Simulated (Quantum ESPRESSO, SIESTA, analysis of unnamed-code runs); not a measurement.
# V_H in AlH3 (R-3c): how far do the levels depend on the basis, the mesh and the program? (SIESTA and Quantum ESPRESSO), part 2 of 6

Question: at which Fermi levels does V_H in AlH3 (R-3c) change its charge, and how much of the answer depends on the basis, the mesh and the program? The model is a cell of 64 host atoms with 1 H taken out.

SIESTA and Quantum ESPRESSO ; SIESTA numerical-orbital DFT, PBEsol, DZP basis, PseudoDojo 0.4.1 potentials converted to PSML; charged supercells in a uniform background, point-charge correction with alignment at far sites.

So far. Step 2 (Band edges): The gap at this level is 2.14 eV.

## (3) Relaxing each charge state

Level of this step: SIESTA numerical-orbital DFT, PBEsol, DZP basis, PseudoDojo 0.4.1 potentials converted to PSML; relaxation of all atoms of a defect supercell (SIESTA).

Each state starts from the atoms near the defect displaced at random, so that no symmetry of the ideal site is imposed. An odd electron count needs spin polarisation, and the total moment is held fixed to keep the state apart from its neighbours in spin. Basis functions without a nucleus stand at the vacant site, for electrons that may collect there. Charge 0 is shown in full.

File defect.fdf:

```
SystemName                      Al16H47
SystemLabel                     defect
NumberOfSpecies                 3
NumberOfAtoms                   64
%block ChemicalSpeciesLabel
  1   13 Al
  2    1 H
  3   -1 H_ghost
%endblock ChemicalSpeciesLabel
LatticeConstant                 1.0 Ang
%block LatticeVectors
     4.355882000     2.514870000     7.913842000
    -4.355882000     2.514870000     7.913842000
     0.000000000    -5.029740000     7.913840000
%endblock LatticeVectors
AtomicCoordinatesFormat         Fractional
%block AtomicCoordinatesAndAtomicSpecies
     0.250731182     0.243503420     0.254630902  1
     0.000000000     0.000000000     0.000000000  1
     0.198926793     0.372790092     0.049737225  2
     0.370842507     0.047066537     0.201597820  2
     0.453955064     0.298899219     0.128076853  2
     0.125567711     0.452788248     0.291042258  2
     0.301126426     0.119939941     0.456272837  2
     0.045739108     0.204260850     0.374999979  2
     0.244784230     0.253195322     0.754507631  1
    -0.006344252     0.001291007     0.500852915  1
     0.207291554     0.379157854     0.539571927  2
     0.374999940     0.045739184     0.704260896  2
     0.451437634     0.302447754     0.621425515  2
     0.127255397     0.457250876     0.796710874  2
     0.291639637     0.131546908     0.953970338  2
     0.045739108     0.204260850     0.874999979  2
     0.252921208     0.745807153     0.246628202  1
     0.005137417     0.495218515    -0.002875127  1
     0.204260816     0.875000060     0.045739104  2
     0.374999940     0.545739184     0.204260896  2
     0.460347298     0.796658857     0.120822834  2
     0.129963389     0.949556822     0.292722093  2
     0.298034549     0.619414516     0.452962537  2
     0.045739108     0.704260850     0.374999979  2
     0.245055050     0.756291880     0.749825301  1
     0.000000000     0.500000000     0.500000000  1
     0.203809504     0.873117560     0.542018009  2
     0.452635121     0.791167635     0.625547516  2
     0.127957389     0.949311107     0.800492505  2
     0.298154637     0.622205883     0.959220599  2
     0.043640927     0.700139933     0.881652005  2
     0.750000000     0.250000000     0.250000000  1
     0.500988351    -0.002243441     0.005758464  1
     0.704260816     0.375000060     0.045739104  2
     0.874999940     0.045739184     0.204260896  2
     0.947622084     0.299327434     0.127987646  2
     0.622475639     0.450638822     0.295953722  2
     0.795842260     0.121263613     0.460703881  2
     0.545739108     0.204260850     0.374999979  2
     0.752104812     0.248007360     0.754916592  1
     0.502000309    -0.001141362     0.504607103  1
     0.701773228     0.380914775     0.541001352  2
     0.879096868     0.039940485     0.702785587  2
     0.960676100     0.291932693     0.625174818  2
     0.627325389     0.459201404     0.789992451  2
     0.794210778     0.119269783     0.957813514  2
     0.541937264     0.200219891     0.879698343  2
     0.748893711     0.754241787     0.252428099  1
     0.497491803     0.498543099    -0.002322677  1
     0.704260816     0.875000060     0.045739104  2
     0.872760392     0.551908585     0.204487339  2
     0.955175155     0.794848434     0.130252412  2
     0.625664080     0.959469665     0.289559791  2
     0.791875832     0.621399039     0.460155144  2
     0.541846758     0.704430426     0.372817044  2
     0.750000000     0.750000000     0.750000000  1
     0.505719752     0.498887672     0.494453305  1
     0.704260816     0.875000060     0.545739104  2
     0.874999940     0.545739184     0.704260896  2
     0.959504241     0.789799083     0.624291249  2
     0.627086726     0.955709732     0.798481333  2
     0.796681402     0.618657266     0.959210160  2
     0.542804796     0.711180161     0.873132749  2
     0.374999940     0.545739184     0.704260896  3
%endblock AtomicCoordinatesAndAtomicSpecies
%block kgrid.MonkhorstPack
    1   0   0  0.25
    0   1   0  0.25
    0   0   1  0.25
%endblock kgrid.MonkhorstPack
XC.Functional                   GGA
XC.Authors                      PBEsol
PAO.BasisSize                   DZP
PAO.EnergyShift                 0.005 Ry
Mesh.Cutoff                     300 Ry
Spin                            polarized
%block DM.InitSpin
    23   0.200
    25   0.200
    28   0.200
    30   0.200
    57   0.200
%endblock DM.InitSpin
Spin.Fix                        true
Spin.Total                      1.0
OccupationFunction              FD
ElectronicTemperature           0.01 eV
MaxSCFIterations                150
SCF.MustConverge                true
SCF.Mixer.Method                Pulay
SCF.Mixer.Weight                0.1
SCF.Mixer.History               10
SCF.DM.Tolerance                3.0e-4
SCF.H.Tolerance                 3.0e-3 eV
WriteForces                     true
Charge.Mulliken                 end
SaveRho                         true
SaveElectrostaticPotential      true
Charge.Hirshfeld                end
Charge.Voronoi                  end
MD.TypeOfRun                    Broyden
MD.Steps                        90
MD.MaxForceTol                  0.04 eV/Ang
MD.MaxDispl                     0.15 Ang
WriteCoorStep                   true
AtomCoorFormatOut               Fractional
%block Geometry.Constraints
  atom [64]
%endblock Geometry.Constraints
```

Run with:

```console
OMP_NUM_THREADS=1 siesta defect.fdf > defect.out
```

The program printed:

```text
Version         : 5.4.2

                           ***********************
                           *  WELCOME TO SIESTA  *
                           ***********************

[...]
reinit: Reading from file defect.fdf

reinit: -----------------------------------------------------------------------
reinit: System Name: Al16H47
reinit: -----------------------------------------------------------------------
reinit: System Label: defect
reinit: -----------------------------------------------------------------------

[...]
initatom: Reading input for the pseudopotentials and atomic orbitals ----------
Species number:   1 Atomic number:   13 Label: Al
Species number:   2 Atomic number:    1 Label: H
Species number:   3 Atomic number:   -1 Label: H_ghost (floating PAOs)

[... pseudopotential checks and orbital generation ...]

prinput: Basis input

PAO.BasisType split

%block ChemicalSpeciesLabel
    1   13 Al                      # Species index, atomic number, species label
    2    1 H                       # Species index, atomic number, species label
    3   -1 H_ghost                 # Species index, atomic number, species label
%endblock ChemicalSpeciesLabel

%block PAO.Basis                 # Define Basis set
# WARNING: This information might be incomplete!
Al                    2                    # Species label, number of l-shells
 n=3   0   2                         # n, l, Nzeta
   6.641      4.635
   1.000      1.000
 n=3   1   2 P   1                   # n, l, Nzeta, Polarization, NzetaPol
   8.738      6.223
   1.000      1.000
H                     1                    # Species label, number of l-shells
 n=1   0   2 P   1                   # n, l, Nzeta, Polarization, NzetaPol
   5.796      3.744
   1.000      1.000
H_ghost               1                    # Species label, number of l-shells
 n=1   0   2 P   1                   # n, l, Nzeta, Polarization, NzetaPol
   5.796      3.744
   1.000      1.000
%endblock PAO.Basis

prinput: ----------------------------------------------------------------------

coor:   Atomic-coordinates input format  =     Fractional

[...]
siesta: System type = bulk

initatomlists: Number of atoms, orbitals, and projectors:     64   448   523

[... echo of the settings ...]

siesta: k-grid: Number of k-points = 1
siesta: k-points from Monkhorst-Pack grid
siesta: k-cutoff (effective) =     4.356 Ang
siesta: k-point supercell and displacements
siesta: k-grid:     1     0     0      0.250
siesta: k-grid:     0     1     0      0.250
siesta: k-grid:     0     0     1      0.250

diag: Algorithm                                     = D&C
diag: Absolute tolerance                            =  0.100E-15
diag: Orthogonalization factor                      =  0.100E-05

superc: Internal auxiliary supercell:     5 x     5 x     5  =     125
superc: Number of atoms, orbitals, and projectors:   8000  56000  65375

siesta: Constraint (1): pos
  [ 64 ]

                     ====================================
                        Begin Broyden opt. move =      0
                     ====================================

[...]
superc: Internal auxiliary supercell:     5 x     5 x     5  =     125
superc: Number of atoms, orbitals, and projectors:   8000  56000  65375

outcell: Unit cell vectors (Ang):
        4.355882    2.514870    7.913842
       -4.355882    2.514870    7.913842
        0.000000   -5.029740    7.913840

outcell: Cell vector modules (Ang)   :    9.376949    9.376949    9.376948
outcell: Cell angles (23,13,12) (deg):     55.3597     55.3597     55.3597
outcell: Cell volume (Ang**3)        :    520.1520
[...]
Initializing Density Matrix...

[...]
DM filled with atomic data (user-defined):

InitMesh: MESH = 90 x 90 x 90 = 729000
InitMesh: Mesh cutoff (required, used) =   300.000   357.448 Ry

[...]
iscf     Eharris(eV)        E_KS(eV)     FreeEng(eV)     dDmax     Ef_up Ef_dn(eV) dHmax(eV)
   scf:    1    -1719.684904    -1734.099411    -1734.099411  0.952185 -5.047344 -8.513316  3.840168
[...]
scf:    2    -1735.981491    -1735.061858    -1735.061858  0.008552 -5.104455 -8.414708  2.900788
[...]
scf:    3    -1738.418005    -1736.867037    -1736.867037  0.022638 -5.214551 -7.941418  1.104404
[...]
scf:    4    -1737.967551    -1737.474972    -1737.474972  0.020354 -5.417050 -7.758052  1.080409
[...]
scf:    5    -1737.531067    -1737.511954    -1737.511954  0.004355 -5.201910 -7.168153  0.431701
[...]
scf:    6    -1737.517665    -1737.516409    -1737.516409  0.001880 -5.190579 -7.156470  0.474961
[...]
scf:    7    -1737.519561    -1737.518400    -1737.518400  0.001249 -5.186348 -7.153003  0.233544
[...]
scf:    8    -1737.520020    -1737.519328    -1737.519328  0.001191 -5.184365 -7.651174  0.125315
[...]
scf:    9    -1737.519648    -1737.519498    -1737.519498  0.000789 -5.184165 -7.651278  0.032105
[...]
scf:   10    -1737.519491    -1737.519502    -1737.519502  0.000156 -5.185287 -7.652443  0.021285
[...]
spin moment: {S} , |S| = {        0.0        0.0    1.00000 }     1.00000

SCF Convergence by DM+H criterion
max |DM_out - DM_in|         :     0.0000689135
max |H_out - H_in|      (eV) :     0.0027908774
SCF cycle converged after 12 iterations

[...]
scf:    3    -1737.904466    -1737.903700    -1737.903700  0.001059 -5.666613 -7.632722  0.006272
[...]
scf:    4    -1737.903714    -1737.903709    -1737.903709  0.000087 -5.666636 -7.632768  0.002646
     spin moment: {S} , |S| = {        0.0        0.0    1.00000 }     1.00000

SCF Convergence by DM+H criterion
[...]
SCF cycle converged after 4 iterations

[...]
siesta: E_KS(eV) =            -1737.9037

siesta: Atomic forces (eV/Ang):
     1    0.000917   -0.000062   -0.001589
     2    0.006538   -0.003448    0.000739
     3    0.000726    0.002106    0.001797
     4    0.003791    0.006081    0.011371
     5    0.018548    0.001703   -0.002106
     6    0.008714    0.004258    0.006911
     7    0.001256    0.005893    0.002457
     8   -0.008486    0.002916    0.000421
     9    0.011215   -0.001964   -0.001384
    10   -0.006423    0.005321    0.003479
[...]
60   -0.006451    0.000982    0.003679
    61   -0.009980   -0.006465   -0.011655
    62   -0.003525    0.010943    0.006545
    63    0.004639    0.000603   -0.005830
    64    0.001774   -0.003280   -0.000194
   Tot   -0.001962    0.000813   -0.000099
   Max    0.028716
   Res    0.008340    sqrt( Sum f_i^2 / 3N )
   Max    0.028716    constrained

Stress tensor Voigt[x,y,z,yz,xz,xy] (kbar):       -9.82      -12.55       37.67       -0.98       -2.30        2.31
[...]
outcoor: Relaxed atomic coordinates (fractional):
    0.25011880    0.24849694    0.25132230   1       1  Al
    0.00063729   -0.00090514    0.00068703   1       2  Al
    0.20495298    0.37276503    0.04614265   2       3  H
    0.37419489    0.04252944    0.20724147   2       4  H
    0.45443915    0.29466451    0.12579814   2       5  H
    0.12399985    0.45451458    0.29543514   2       6  H
    0.29439626    0.12472483    0.45649713   2       7  H
    0.04457858    0.20393247    0.37625120   2       8  H
    0.24939609    0.25060800    0.75051193   1       9  Al
   -0.00047454   -0.00061664    0.49905314   1      10  Al
    0.20508101    0.37639381    0.54499941   2      11  H
    0.37496723    0.04489688    0.70570502   2      12  H
    0.45305175    0.29751757    0.62935069   2      13  H
    0.12597023    0.45573509    0.79508907   2      14  H
[...]
0.25008941    0.74981720    0.24945583   1      17  Al
   -0.00050180    0.49861074    0.00160490   1      18  Al
[...]
0.25270663    0.74844868    0.74733082   1      25  Al
   -0.00043381    0.50006776    0.50012775   1      26  Al
[...]
0.74878286    0.24929754    0.25129669   1      32  Al
    0.50009617   -0.00038162    0.00045926   1      33  Al
[...]
0.75084289    0.24876557    0.75100566   1      40  Al
    0.50025025   -0.00092495    0.50093025   1      41  Al
[...]
0.74982403    0.75180425    0.25008167   1      48  Al
    0.50076415    0.49931002   -0.00037585   1      49  Al
[...]
0.75032730    0.74951099    0.75020386   1      56  Al
    0.49732841    0.50335014    0.50049207   1      57  Al
[...]
0.87480962    0.54404894    0.70578205   2      59  H
    0.95634396    0.79306784    0.62501310   2      60  H
    0.62670830    0.95487281    0.79473521   2      61  H
    0.79453595    0.62344004    0.95604842   2      62  H
    0.54452173    0.70542493    0.87393222   2      63  H
    0.37499994    0.54573918    0.70426090   3      64  H_ghost

[...]
siesta: Final energy (eV):
siesta:  Band Struct. =   -1039.032845
siesta:       Kinetic =    1074.877104
siesta:       Hartree =     152.494015
[...]
siesta:         Exch. =    -801.158493
siesta:         Corr. =    -106.550528
[...]
siesta:   Exch.-corr. =    -907.709021
siesta:  Ion-electron =   -1375.286328
siesta:       Ion-ion =    -682.279480
[...]
siesta:         Total =   -1737.903709
siesta:      Fermi_up =      -5.666636
siesta:      Fermi_dn =      -7.632768

siesta: Stress tensor (static) (eV/Ang**3):
siesta:    -0.006130    0.001440   -0.001434
siesta:     0.001441   -0.007833   -0.000611
siesta:    -0.001434   -0.000610    0.023509

siesta: Cell volume =        520.151956 Ang**3

siesta: Pressure (static):
siesta:                Solid            Molecule  Units
siesta:          -0.00003466         -0.00003140  Ry/Bohr**3
siesta:          -0.00318211         -0.00288321  eV/Ang**3
siesta:          -5.09829559         -4.61941063  kBar

[...]
mulliken: Qtot =       48.000

[...]
mulliken: Qtot =       47.000

Mulliken Atomic Populations:
Atom #   charge [q] valence [e]      Sz [e]  Species
     1     0.217822    2.782178    0.005505  Al
     2     0.209448    2.790552    0.002909  Al
     3    -0.066315    1.066315    0.001188  H
     4    -0.070545    1.070545    0.001480  H
     5    -0.069598    1.069598   -0.000140  H
     6    -0.069298    1.069298    0.000595  H
     7    -0.071245    1.071245    0.002476  H
     8    -0.069902    1.069902    0.000222  H
     9     0.177414    2.822586    0.021678  Al
    10     0.214866    2.785134    0.020810  Al
    11    -0.068583    1.068583    0.000995  H
    12    -0.070143    1.070143    0.002350  H
    13    -0.062232    1.062232    0.009741  H
    14    -0.068578    1.068578    0.003426  H
[...]
17     0.215988    2.784012    0.027463  Al
    18     0.169911    2.830089    0.024266  Al
[...]
25     0.211709    2.788291    0.331520  Al
    26     0.214657    2.785343    0.001014  Al
[...]
32     0.208824    2.791176    0.002789  Al
    33     0.218654    2.781346    0.005346  Al
[...]
40     0.171257    2.828743    0.025193  Al
    41     0.213807    2.786193    0.028539  Al
[...]
48     0.217777    2.782223    0.019710  Al
    49     0.176219    2.823781    0.021542  Al
[...]
56     0.213261    2.786739    0.001125  Al
    57     0.212813    2.787187    0.332018  Al
[...]
59    -0.071742    1.071742   -0.000343  H
    60    -0.070827    1.070827   -0.000566  H
    61    -0.070483    1.070483    0.000608  H
    62    -0.069274    1.069274    0.001181  H
    63    -0.069621    1.069621    0.000947  H
    64     0.988875    0.011125   -0.062740  H_ghost
 Total     1.000000                1.000000

[...]
Job completed
```

The steps and moves of this run count from the displaced start.

Step by step:

| step | energy less that of the first step (eV) | largest force (eV/Å) |
| --- | --- | --- |
| 0 | 0.0000 | 0.8599 |
| 1 | -0.1615 | 0.5501 |
| 2 | -0.3080 | 0.1762 |
| 3 | -0.3383 | 0.1142 |
| 4 | -0.3507 | 0.0978 |
| 5 | -0.3673 | 0.0761 |
| 6 | -0.3695 | 0.0720 |
| 7 | -0.3794 | 0.0524 |
| 8 | -0.3842 | 0.0354 |

The atoms that moved most (Å):

| atom | dx | dy | dz | length |
| --- | --- | --- | --- | --- |
| H30 | 0.007 | 0.028 | -0.074 | 0.079 |
| Al25 | 0.068 | 0.012 | -0.021 | 0.072 |
| Al57 | -0.056 | -0.040 | 0.017 | 0.071 |
| H23 | -0.055 | -0.021 | 0.034 | 0.068 |
| H13 | 0.029 | -0.048 | 0.036 | 0.067 |
| H55 | -0.010 | 0.007 | 0.059 | 0.060 |
| H4 | 0.034 | -0.031 | 0.035 | 0.058 |
| H22 | -0.053 | -0.002 | 0.008 | 0.054 |

Neighbours of the ideal centre at the end:

| atom | distance (Å) |
| --- | --- |
| Al25 | 1.720 |
| Al57 | 1.726 |
| H30 | 2.404 |
| H13 | 2.405 |
| H28 | 2.424 |
| H23 | 2.440 |
| H14 | 2.460 |
| H42 | 2.466 |
| H27 | 2.472 |
| H31 | 2.476 |
| H45 | 2.476 |
| H55 | 2.493 |

Energies on the run's own zero. States near gap, by row:

| spin | k | band | energy (eV) | filled by count |
| --- | --- | --- | --- | --- |
| up | 0 | 44 | -8.173 | 1 |
| up | 0 | 45 | -8.153 | 1 |
| up | 0 | 46 | -8.039 | 1 |
| up | 0 | 47 | -8.008 | 1 |
| up | 0 | 48 | -5.945 | 1 |
| up | 0 | 49 | -4.94 | 0 |
| up | 0 | 50 | -4.289 | 0 |
| up | 0 | 51 | -4.265 | 0 |
| up | 0 | 52 | -4.208 | 0 |
| down | 0 | 43 | -8.242 | 1 |
| down | 0 | 44 | -8.149 | 1 |
| down | 0 | 45 | -8.127 | 1 |
| down | 0 | 46 | -8.028 | 1 |
| down | 0 | 47 | -7.987 | 1 |
| down | 0 | 48 | -5.083 | 0 |
| down | 0 | 49 | -4.779 | 0 |
| down | 0 | 50 | -4.253 | 0 |
| down | 0 | 51 | -4.216 | 0 |

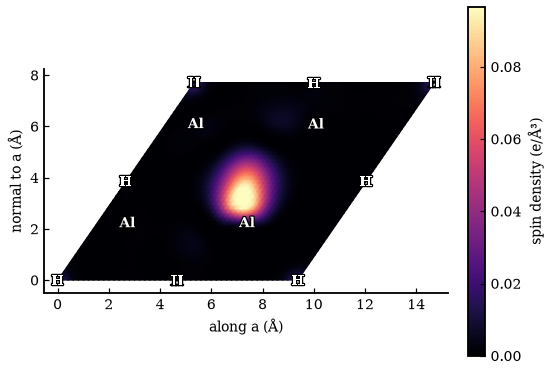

Spin density in the ac plane at fractional y = 0.546, through the centre, with atoms of Al and H within 0.45 Å of it.

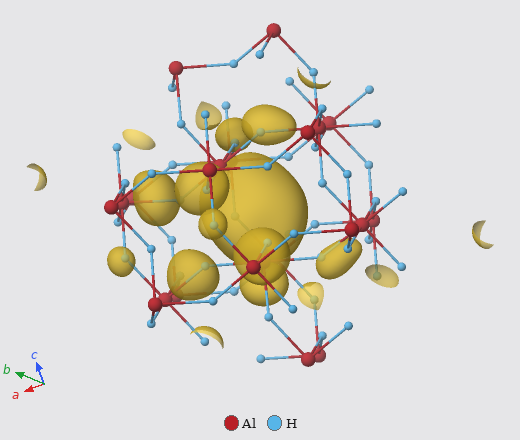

Surface of spin density = 0.0053 e/Å³, which holds about 70 % of the integral of its size. Atoms within 5.5 Å of the centre are drawn.

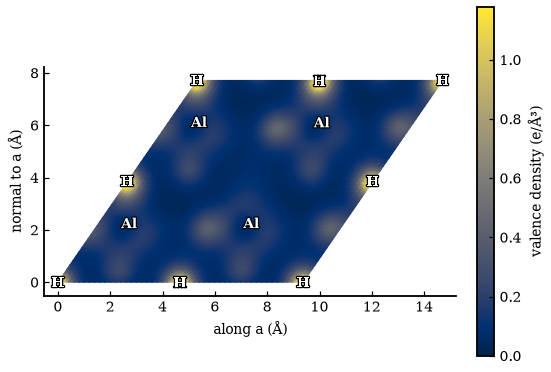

Valence density in the ac plane at fractional y = 0.546, through the centre, with atoms of Al and H within 0.45 Å of it. It is the smooth field of the valence electrons, not physical close to the nuclei.

The states that were run, at one point at (¼, ¼, ¼), on 1 MPI rank of Arm Neoverse V1, shared host:

| charge | moment (μB) | outcome | structures computed | largest displacement of a host atom from its site (Å) | lowest empty less highest filled level (eV) |
| --- | --- | --- | --- | --- | --- |
| +1 | 0 | converged | 11 | 0.34 | 2.96 |
| −1 | 0 | converged | 14 | 0.30 | 1.23 |
| 0 | 1 | converged | 9 | 0.05 | 0.86 |

Against the host's sites the lattice moves most at charge +1 (0.34 Å); the smallest move among the states is 0.05 Å.

[end of part 2 of 6]

[Logs are printed without paths, hosts, clocks, repeated set-up lines and the standing remarks that a program may print on its own settings, such as how far it seeks lower states.]

[Hosts, paths, dates, database ids (printed as entryN), source tags and the programs' standing remarks are cut or masked in the printed files.]

[For some hosts the program warned that the k-mesh of the response run may be too coarse for force constants and the static dielectric constant; such warnings are not shown here.]

[Charge tables in the logs are Mulliken or Hirshfeld populations, whose sizes and signs can differ; where basis functions stand at a vacancy, SIESTA counts their charge against the missing atom's valence.]

[In relaxation paths of CP2K, step 0 can be the structure after the first move, since the trajectory file begins there, and the last row can be the final structure solved once more.]

[This study's Quantum ESPRESSO runs used version 7.5.]
